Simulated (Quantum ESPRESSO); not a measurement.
# W (Tungsten): heat capacity C_V against temperature, fitted and tested on a withheld row

System: W (Tungsten), 1 W in the cell, space group Im-3m. Cell as run: a = 2.757, b = 2.757, c = 2.757 Å, angles 70.5, 109.5, 70.5°, 1 atoms. From the study “W (Tungsten): from the cell to the phonon bands”.

Method: DFT PBE, scalar-relativistic, plane waves, PseudoDojo norm-conserving pseudopotentials (Quantum ESPRESSO 7.5). Settings shared by all rows: cutoff 81 Ry, 16×16×16 k-mesh, Marzari-Vanderbilt occupations, smearing width 0.02 Ry, 4×4×4 q-mesh, acoustic sum rule “simple”, DOS mesh 20×20×20. These are harmonic frequencies at zero temperature: anharmonic shifts and linewidths and thermal expansion are left out. Spin-orbit coupling is left out, which can matter for the heavy elements here.

Harmonic thermodynamic functions per atom, summed over the density of states scaled to three modes an atom; melting is ignored.

The table, with one value held back:

```
temperature (K)  heat capacity C_V (J/mol-atom/K)
              0                              0.00
             50                              6.30
            100                             16.49
            200                             22.35
            300                             23.74
            400                             24.26
            500                             24.50
            600                             24.64
            700                             24.72
            800                             24.77
            900                             24.81
           1000                                 ?
```

Q: Fit the rows given and predict the heat capacity C_V at temperature = 1000 K.

**Law.** At high temperature the harmonic heat capacity approaches 3R as C_V = 3R (1 − Θ²/20T² + b/T⁴), a parabola in 1/T², with Θ the second-moment Debye temperature. Only rows above 0.85 × 3R are used. In symbols, C_V = c0 + c1 w + c2 w², w = 10⁴/T², with heat capacity C_V in J/mol-atom/K.

**Fit.** Least squares on 8 rows gives c0 = 24.9472, c1 = -11.2366 and c2 = 3.3911.

```
temperature (K)         w  computed     fit  computed − fit
            200      0.25     22.35  22.350           0.000
            300   0.11111     23.74  23.741          -0.001
            400    0.0625     24.26  24.258           0.002
            500      0.04     24.50  24.503          -0.003
            600  0.027778     24.64  24.638           0.002
            700  0.020408     24.72  24.719           0.001
            800  0.015625     24.77  24.772          -0.002
            900  0.012346     24.81  24.809           0.001
```

The intercept, 24.95, stands against 3R = 24.94 J/(mol K). From the linear term, Θ = √(−20 × 10⁴ c1 / c0) = 300 K.

**Prediction.** At temperature = 1000 K, w = 0.01, so the law predicts 24.835 J/mol-atom/K. The computed value is 24.83 J/mol-atom/K, within one unit of its last digit of the prediction. The row lies beyond the fitted rows, so this is an extrapolation. The miss is of the size of the rounding of the printed values.

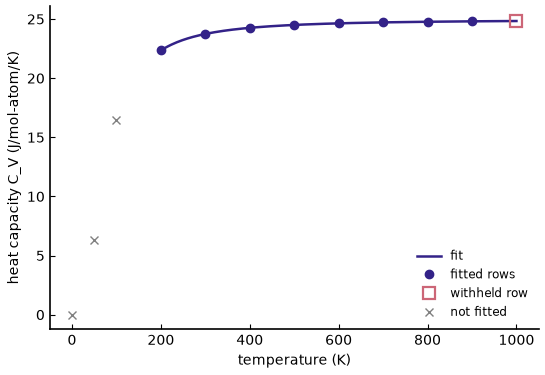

The rows, the fitted law and the withheld row.

Measured cost of this study's runs, whether or not they are used above (PBE, W, 1 atom, k-mesh 16×16×16, cutoff 81 Ry), on shared hosts:

| program | run | q-mesh | hardware | wall time |
| --- | --- | --- | --- | --- |
| Quantum ESPRESSO's pw.x | SCF | – | 4 MPI ranks of Arm Neoverse V1 | 10 s |
| Quantum ESPRESSO's ph.x | phonons by linear response | 4×4×4 | 4 MPI ranks of Arm Neoverse V1 | 53 min |
| Quantum ESPRESSO's matdyn.x | phonon density of states | 4×4×4 | 1 thread of Arm Neoverse V1 | 4 s |

Each time is that of one step. Some steps read the files of earlier runs, which need not all be listed here.

[Host names and launcher messages were left out of these logs when they were recorded.]

[Logs are printed without paths, hosts, clocks, repeated set-up lines and the standing remarks that a program may print on its own settings, such as how far it seeks lower states.]

[Hosts, paths, dates, database ids (printed as entryN), source tags and the programs' standing remarks are cut or masked in the printed files.]
